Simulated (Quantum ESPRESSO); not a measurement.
# Bands by layer and vacuum level of monolayer T-SnSe2, part 6 of 6

Wanted: the bands by layer, the work function or ionisation potential, and valence spectra of monolayer T-SnSe2.

Quantum ESPRESSO 7.5; DFT, PBEsol, plane waves, ultrasoft GBRV pseudopotentials, scalar-relativistic (the session's first sound run).

So far, gap on the k-mesh (eV): step 3 (relaxing the atoms) 0.768; step 4 (self-consistent run) 0.770; step 7 (with spin–orbit coupling: self-consistent run) 0.727.

## Step 9: With spin–orbit coupling

Level of this step: DFT, PBEsol, plane waves, norm-conserving PseudoDojo pseudopotentials, with spin-orbit coupling (Quantum ESPRESSO).

The bands are solved at chosen points on the fixed potential.

Input file bands.in:

```
&control
  calculation = 'bands'
  prefix = 'pes'
  outdir = './tmp'
  pseudo_dir = './pp'
  verbosity = 'high'
/
&system
  ibrav = 0
  nat = 3
  ntyp = 2
  ecutwfc = 86.0
  ecutrho = 344.0
  occupations = 'smearing'
  nbnd = 62
  smearing = 'fd'
  degauss = 0.00147
  noncolin = .true.
  lspinorb = .true.
/
&electrons
  conv_thr = 1.8e-08
  mixing_beta = 0.3
  electron_maxstep = 120
  mixing_mode = 'local-TF'
  diago_full_acc = .true.
/
ATOMIC_SPECIES
Se 78.9710 Se.upf
Sn 118.7100 Sn.upf
CELL_PARAMETERS angstrom
 3.810999840 0.000000000 0.000000000
 -1.905499920 3.300421140 0.000000000
 0.000000000 0.000000000 18.055728380
ATOMIC_POSITIONS crystal
Se 0.333333330 0.666666670 0.587431920
Sn 0.000000000 0.000000000 0.500000000
Se 0.666666670 0.333333330 0.412568080
K_POINTS crystal
61
 0.33333333 0.33333333 0.00000000 1
 0.31666667 0.31666667 0.00000000 1
 0.30000000 0.30000000 0.00000000 1
 0.28333333 0.28333333 0.00000000 1
 0.26666667 0.26666667 0.00000000 1
 0.25000000 0.25000000 0.00000000 1
 ! [... 53 more points ...]
 0.34166667 0.31666667 0.00000000 1
 0.33333333 0.33333333 0.00000000 1
```

Started as:

```
OMP_NUM_THREADS=1 mpirun -n 4 pw.x -nk 4 -in bands.in > bands.out
```

The log of the run:

```text
[banner, memory and clock lines left out]
Program PWSCF v.7.5 starts

          URL

     Atomic positions and unit cell read from directory:
     ./tmp/pes.save/

     Message from routine setup:
     using ibrav=0 with symmetry is DISCOURAGED, use correct ibrav instead

     G-vector sticks info

     bravais-lattice index     =            0
     lattice parameter (alat)  =       7.2017  a.u.
     unit-cell volume          =    1532.5685 (a.u.)^3
     number of atoms/cell      =            3
     number of atomic types    =            2
     number of electrons       =        46.00
     number of Kohn-Sham states=           62
     kinetic-energy cutoff     =      86.0000  Ry
     charge density cutoff     =     344.0000  Ry
     Exchange-correlation= PBESOL
                           (   1   4  10   8   0   0   0)
     Non magnetic calculation with spin-orbit

     celldm(1)=   7.201746  celldm(2)=   0.000000  celldm(3)=   0.000000
     celldm(4)=   0.000000  celldm(5)=   0.000000  celldm(6)=   0.000000

     crystal axes: (cart. coord. in units of alat)
               a(1) = (   1.000000   0.000000   0.000000 )
               a(2) = (  -0.500000   0.866025   0.000000 )
               a(3) = (   0.000000   0.000000   4.737793 )

     reciprocal axes: (cart. coord. in units 2 pi/alat)
               b(1) = (  1.000000  0.577351 -0.000000 )
               b(2) = (  0.000000  1.154701  0.000000 )
               b(3) = (  0.000000 -0.000000  0.211069 )

     PseudoPot. # 1 for Se read from file:
     ./pp/Se.upf
     Pseudo is Norm-conserving + core correction, Zval = 16.0
     Generated using ONCVPSP code by D. R. Hamann
     Using radial grid of 1214 points, 10 beta functions with:
                l(1) =   0
                l(2) =   0
                l(3) =   1
                l(4) =   1
                l(5) =   1
                l(6) =   1
                l(7) =   2
                l(8) =   2
                l(9) =   2
               l(10) =   2

     PseudoPot. # 2 for Sn read from file:
     ./pp/Sn.upf
     Pseudo is Norm-conserving + core correction, Zval = 14.0
     Generated using ONCVPSP code by D. R. Hamann
     Using radial grid of 1648 points, 10 beta functions with:
                l(1) =   0
                l(2) =   0
                l(3) =   1
                l(4) =   1
                l(5) =   1
                l(6) =   1
                l(7) =   2
                l(8) =   2
                l(9) =   2
               l(10) =   2

     atomic species   valence    mass     pseudopotential
     Se               16.00    78.97100     Se( 1.00)
     Sn               14.00   118.71000     Sn( 1.00)

     12 Sym. Ops., with inversion, found

                                    s                        frac. trans.

      isym =  1     identity

 cryst.   s( 1) = (     1          0          0      )
                  (     0          1          0      )
                  (     0          0          1      )

 cart.    s( 1) = (  1.0000000  0.0000000  0.0000000 )
                  (  0.0000000  1.0000000  0.0000000 )
                  (  0.0000000  0.0000000  1.0000000 )

      isym =  2     180 deg rotation - cart. axis [1,0,0]

 cryst.   s( 2) = (     1          0          0      )
                  (    -1         -1          0      )
                  (     0          0         -1      )

 cart.    s( 2) = (  1.0000000  0.0000000  0.0000000 )
                  (  0.0000000 -1.0000000  0.0000000 )
                  (  0.0000000  0.0000000 -1.0000000 )

      isym =  3     120 deg rotation - cryst. axis [0,0,1]

 cryst.   s( 3) = (     0          1          0      )
                  (    -1         -1          0      )
                  (     0          0          1      )

 cart.    s( 3) = ( -0.5000000 -0.8660258  0.0000000 )
                  (  0.8660250 -0.5000000  0.0000000 )
                  (  0.0000000  0.0000000  1.0000000 )

      isym =  4     120 deg rotation - cryst. axis [0,0,-1]

 cryst.   s( 4) = (    -1         -1          0      )
                  (     1          0          0      )
                  (     0          0          1      )

 cart.    s( 4) = ( -0.5000000  0.8660258  0.0000000 )
                  ( -0.8660250 -0.5000000  0.0000000 )
                  (  0.0000000  0.0000000  1.0000000 )

      isym =  5     180 deg rotation - cryst. axis [0,1,0]

 cryst.   s( 5) = (    -1         -1          0      )
[...]
cart.    s( 5) = ( -0.5000000 -0.8660258  0.0000000 )
[...]
isym =  6     180 deg rotation - cryst. axis [1,1,0]

 cryst.   s( 6) = (     0          1          0      )
[...]
cart.    s( 6) = ( -0.5000000  0.8660258  0.0000000 )
[...]
isym =  7     inversion

 cryst.   s( 7) = (    -1          0          0      )
[...]
cart.    s( 7) = ( -1.0000000  0.0000000  0.0000000 )
[...]
isym =  8     inv. 180 deg rotation - cart. axis [1,0,0]

 cryst.   s( 8) = (    -1          0          0      )
[...]
cart.    s( 8) = ( -1.0000000  0.0000000  0.0000000 )
[...]
isym =  9     inv. 120 deg rotation - cryst. axis [0,0,1]

 cryst.   s( 9) = (     0         -1          0      )
[...]
cart.    s( 9) = (  0.5000000  0.8660258  0.0000000 )
[...]
isym = 10     inv. 120 deg rotation - cryst. axis [0,0,-1]

 cryst.   s(10) = (     1          1          0      )
[...]
cart.    s(10) = (  0.5000000 -0.8660258  0.0000000 )
[...]
isym = 11     inv. 180 deg rotation - cryst. axis [0,1,0]

 cryst.   s(11) = (     1          1          0      )
                  (     0         -1          0      )
                  (     0          0          1      )

 cart.    s(11) = (  0.5000000  0.8660258  0.0000000 )
                  (  0.8660250 -0.5000000  0.0000000 )
                  (  0.0000000  0.0000000  1.0000000 )

      isym = 12     inv. 180 deg rotation - cryst. axis [1,1,0]

 cryst.   s(12) = (     0         -1          0      )
                  (    -1          0          0      )
                  (     0          0          1      )

 cart.    s(12) = (  0.5000000 -0.8660258  0.0000000 )
                  ( -0.8660250 -0.5000000  0.0000000 )
                  (  0.0000000  0.0000000  1.0000000 )

   Cartesian axes

     site n.     atom                  positions (alat units)
         1        Se     tau(   1) = (  -0.0000000   0.5773500   2.7831308  )
         2        Sn     tau(   2) = (   0.0000000   0.0000000   2.3688965  )
         3        Se     tau(   3) = (   0.5000000   0.2886750   1.9546622  )
[...]
k(   14) = (   0.1166667   0.2020727   0.0000000), wk =   0.0163934
        k(   15) = (   0.1000000   0.1732052   0.0000000), wk =   0.0163934
        k(   16) = (   0.0833333   0.1443376   0.0000000), wk =   0.0163934
[...]
cryst. coord.
[...]
k(   54) = (   0.3916667   0.2166667   0.0000000), wk =   0.0163934
        k(   55) = (   0.3833333   0.2333333   0.0000000), wk =   0.0163934
        k(   56) = (   0.3750000   0.2500000   0.0000000), wk =   0.0163934
        k(   57) = (   0.3666667   0.2666667   0.0000000), wk =   0.0163934
        k(   58) = (   0.3583333   0.2833333   0.0000000), wk =   0.0163934
        k(   59) = (   0.3500000   0.3000000   0.0000000), wk =   0.0163934
        k(   60) = (   0.3416667   0.3166667   0.0000000), wk =   0.0163934
        k(   61) = (   0.3333333   0.3333333   0.0000000), wk =   0.0163934

     Dense  grid:   165213 G-vectors     FFT dimensions: (  45,  45, 216)

     Dynamical RAM for                 wfc:      39.05 MB

     Dynamical RAM for     wfc (w. buffer):      39.05 MB

     Dynamical RAM for           str. fact:       5.04 MB

     Dynamical RAM for           local pot:       0.00 MB

     Dynamical RAM for          nlocal pot:      32.12 MB

     Dynamical RAM for                qrad:       7.80 MB

     Dynamical RAM for          rho,v,vnew:      70.30 MB

     Dynamical RAM for           G-vectors:      10.71 MB

     Dynamical RAM for          h,s,v(r/c):       0.70 MB

     Dynamical RAM for          <psi|beta>:       0.19 MB

     Dynamical RAM for                 psi:      78.11 MB

     Dynamical RAM for                hpsi:      78.11 MB

     Dynamical RAM for      wfcinit/wfcrot:      58.67 MB

     The potential is recalculated from file :
     ./tmp/pes.save/charge-density

     Starting wfcs are   54 randomized atomic wfcs +    8 random wfcs

     Band Structure Calculation
     Davidson diagonalization with overlap

     Computing kpt #:     1  of    16 on this pool

     Computing kpt #:     2  of    16 on this pool

     Computing kpt #:     3  of    16 on this pool

     Computing kpt #:     4  of    16 on this pool

     Computing kpt #:     5  of    16 on this pool

     Computing kpt #:     6  of    16 on this pool

     Computing kpt #:     7  of    16 on this pool

     Computing kpt #:     8  of    16 on this pool

     Computing kpt #:     9  of    16 on this pool

     Computing kpt #:    10  of    16 on this pool

     Computing kpt #:    11  of    16 on this pool

     Computing kpt #:    12  of    16 on this pool

     Computing kpt #:    13  of    16 on this pool

     Computing kpt #:    14  of    16 on this pool

     Computing kpt #:    15  of    16 on this pool

     Computing kpt #:    16  of    16 on this pool

     ethr =  3.91E-11,  avg # of iterations = 42.7

     End of band structure calculation

          k = 0.3333 0.5774 0.0000 ( 20658 PWs)   bands (ev):

   -48.4155 -48.4155 -48.4154 -48.4154 -48.3739 -48.3739 -48.3739 -48.3739
   -47.5297 -47.5297 -47.5297 -47.5297 -47.4944 -47.4944 -47.4943 -47.4943
   -47.4763 -47.4763 -47.4763 -47.4763 -22.7960 -22.7960 -22.7877 -22.7877
   -21.7733 -21.7733 -21.7678 -21.7678 -21.7231 -21.7231 -12.8178 -12.8178
   -12.8054 -12.8054  -8.3525  -8.3525  -4.8963  -4.8963  -4.8864  -4.8864
    -4.5024  -4.5024  -2.0374  -2.0374  -1.9662  -1.9662   0.7315   0.7315
     4.0547   4.0547   4.2309   4.2309   5.5324   5.5324   6.9889   6.9889
     7.5624   7.5624   7.6236   7.6236   7.6940   7.6940

          k = 0.3167 0.5485 0.0000 ( 20616 PWs)   bands (ev):

   -48.4155 -48.4155 -48.4154 -48.4154 -48.3739 -48.3739 -48.3739 -48.3739
   -47.5297 -47.5297 -47.5297 -47.5297 -47.4944 -47.4944 -47.4943 -47.4943
   -47.4763 -47.4763 -47.4763 -47.4763 -22.7962 -22.7962 -22.7875 -22.7875
   -21.7743 -21.7743 -21.7667 -21.7667 -21.7231 -21.7231 -12.8706 -12.8706
   -12.7663 -12.7663  -8.3427  -8.3427  -4.9399  -4.9399  -4.8772  -4.8772
    -4.4278  -4.4278  -2.0888  -2.0888  -1.9166  -1.9166   0.7343   0.7343
     4.0140   4.0140   4.2625   4.2625   5.5079   5.5079   6.8952   6.8952
     7.3970   7.3970   7.6569   7.6569   7.7253   7.7253

          k = 0.3000 0.5196 0.0000 ( 20643 PWs)   bands (ev):

   -48.4155 -48.4155 -48.4155 -48.4155 -48.3739 -48.3739 -48.3739 -48.3739
   -47.5297 -47.5297 -47.5297 -47.5297 -47.4944 -47.4944 -47.4943 -47.4943
[...]
7.1349   7.1349   7.5390   7.5390   7.7442   7.7442

          k = 0.2833 0.4907 0.0000 ( 20637 PWs)   bands (ev):

[...]
6.8485   6.8485   7.3316   7.3316   7.7164   7.7164

          k = 0.2667 0.4619 0.0000 ( 20621 PWs)   bands (ev):

[...]
6.5636   6.5636   7.1054   7.1054   7.5930   7.5930

          k = 0.2500 0.4330 0.0000 ( 20607 PWs)   bands (ev):

[...]
6.3426   6.3426   6.8897   6.8897   7.3770   7.3770

          k = 0.2333 0.4041 0.0000 ( 20625 PWs)   bands (ev):

[...]
6.2655   6.2655   6.6971   6.6971   7.1237   7.1237

          k = 0.2167 0.3753 0.0000 ( 20629 PWs)   bands (ev):

[...]
6.2046   6.2046   6.5422   6.5422   6.8672   6.8672

          k = 0.2000 0.3464 0.0000 ( 20641 PWs)   bands (ev):

[...]
6.1151   6.1151   6.4633   6.4633   6.6240   6.6240

          k = 0.1833 0.3175 0.0000 ( 20637 PWs)   bands (ev):

[...]
5.9694   5.9694   6.3972   6.3972   6.4894   6.4894

          k = 0.1667 0.2887 0.0000 ( 20633 PWs)   bands (ev):

[...]
5.7944   5.7944   6.2132   6.2132   6.5737   6.5737

          k = 0.1500 0.2598 0.0000 ( 20653 PWs)   bands (ev):

[...]
5.6118   5.6118   6.0827   6.0827   6.6731   6.6731

          k = 0.1333 0.2309 0.0000 ( 20661 PWs)   bands (ev):

[...]
5.4311   5.4311   6.0320   6.0320   6.5368   6.5368

          k = 0.1167 0.2021 0.0000 ( 20659 PWs)   bands (ev):

[...]
5.2573   5.2573   6.0680   6.0680   6.3641   6.3641

          k = 0.1000 0.1732 0.0000 ( 20689 PWs)   bands (ev):

[...]
5.0942   5.0942   6.1723   6.1723   6.2021   6.2021

          k = 0.0833 0.1443 0.0000 ( 20713 PWs)   bands (ev):

[...]
4.9446   4.9446   6.0455   6.0455   6.3369   6.3369

[...]
k = 0.4083 0.4474 0.0000 ( 20644 PWs)   bands (ev):

[...]
7.7374   7.7374   7.7590   7.7590   7.9222   7.9222

          k = 0.4000 0.4619 0.0000 ( 20636 PWs)   bands (ev):

[...]
7.7439   7.7439   7.7628   7.7628   7.8560   7.8560

          k = 0.3917 0.4763 0.0000 ( 20652 PWs)   bands (ev):

[...]
7.7096   7.7096   7.7544   7.7544   7.8311   7.8311

          k = 0.3833 0.4907 0.0000 ( 20634 PWs)   bands (ev):

[...]
7.6541   7.6541   7.7323   7.7323   7.8331   7.8331

          k = 0.3750 0.5052 0.0000 ( 20630 PWs)   bands (ev):

[...]
7.6082   7.6082   7.6975   7.6975   7.8337   7.8337

          k = 0.3667 0.5196 0.0000 ( 20628 PWs)   bands (ev):

[...]
7.5803   7.5803   7.6536   7.6536   7.8248   7.8248

          k = 0.3583 0.5340 0.0000 ( 20636 PWs)   bands (ev):

[...]
4.0082   4.0082   4.2575   4.2575   5.4496   5.4496   6.6157   6.6157
     7.5642   7.5642   7.6148   7.6148   7.8031   7.8031

          k = 0.3500 0.5485 0.0000 ( 20624 PWs)   bands (ev):

   -48.4155 -48.4155 -48.4154 -48.4154 -48.3739 -48.3739 -48.3739 -48.3739
   -47.5297 -47.5297 -47.5297 -47.5297 -47.4944 -47.4944 -47.4943 -47.4943
   -47.4763 -47.4763 -47.4763 -47.4763 -22.7962 -22.7962 -22.7875 -22.7875
   -21.7744 -21.7744 -21.7666 -21.7666 -21.7231 -21.7231 -12.8637 -12.8637
   -12.7717 -12.7717  -8.3448  -8.3448  -4.9557  -4.9557  -4.8637  -4.8637
    -4.4262  -4.4262  -2.0775  -2.0775  -1.9267  -1.9267   0.7308   0.7308
     4.0280   4.0280   4.2484   4.2484   5.4983   5.4983   6.8115   6.8115
     7.5416   7.5416   7.6094   7.6094   7.7674   7.7674

[... further rows ...]
```

The job ended after 6.6 min (4 MPI ranks of AMD EPYC 7R43, shared host).

This step gave:

| Quantity | Value |
| --- | --- |
| gap on the path | 0.7267 eV |
| least direct gap on the path | 1.094 eV |
| valence top on path | 2.00e-4 eV |

Electronic bands along the path, in eV, zero at the valence-band maximum; v1 is the highest filled band, c1 the lowest empty one:

```tsv
point	v4	v3	v2	v1	c1	c2	c3	c4
K	-0.96	-0.96	-0.89	-0.89	1.81	1.81	5.13	5.13
Γ	-0.28	-0.28	0.00	0.00	1.57	1.57	2.93	2.93
M	-0.83	-0.83	-0.37	-0.37	0.73	0.73	3.98	3.98
K	-0.96	-0.96	-0.89	-0.89	1.81	1.81	5.13	5.13
```

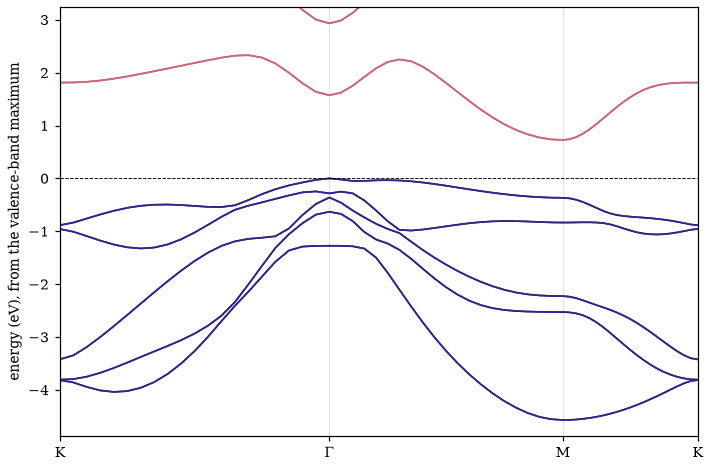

Electronic bands along the path; lines of filled and empty bands in two colours.

The path shows an indirect gap of 0.73 eV (valence top at Γ, conduction bottom at M). The least direct gap is 1.09 eV.

## Step 10: Summary of results

| Quantity | Value |
| --- | --- |
| ionisation potential | 6.03 eV |
| electron affinity (Kohn–Sham) | 5.26 eV |

**Reading.** The valence top of monolayer T-SnSe2 lies 6.03 eV below the vacuum and the lowest empty level 5.26 eV without spin–orbit coupling (5.98 and 5.25 eV with it). The gap on the path is indirect, from a point between Γ and M to M; with spin–orbit coupling it is indirect, from Γ to M, 0.73 eV. The scalar-relativistic gap is 0.13 eV wider than in the crystal as given, the usual direction, since the bands that disperse along the stacking narrow in few sheets; relaxation of the sheet may add to it. The in-plane lattice is the parent's, not this functional's own, and band edges are sensitive to such strain. The affinity uses the Kohn–Sham gap, which is too small, so the true affinity is lower and the true ionisation potential usually higher.

[Logs are printed without paths, hosts, clocks, repeated set-up lines and the standing remarks that a program may print on its own settings, such as how far it seeks lower states.]

[Hosts, paths, dates, database ids (printed as entryN), source tags and the programs' standing remarks are cut or masked in the printed files.]

[Maps of the electrostatic potential energy from the unnamed code leave out the sawtooth potential of an applied field or a dipole correction, so their vacuum need not be flat; work functions include it.]
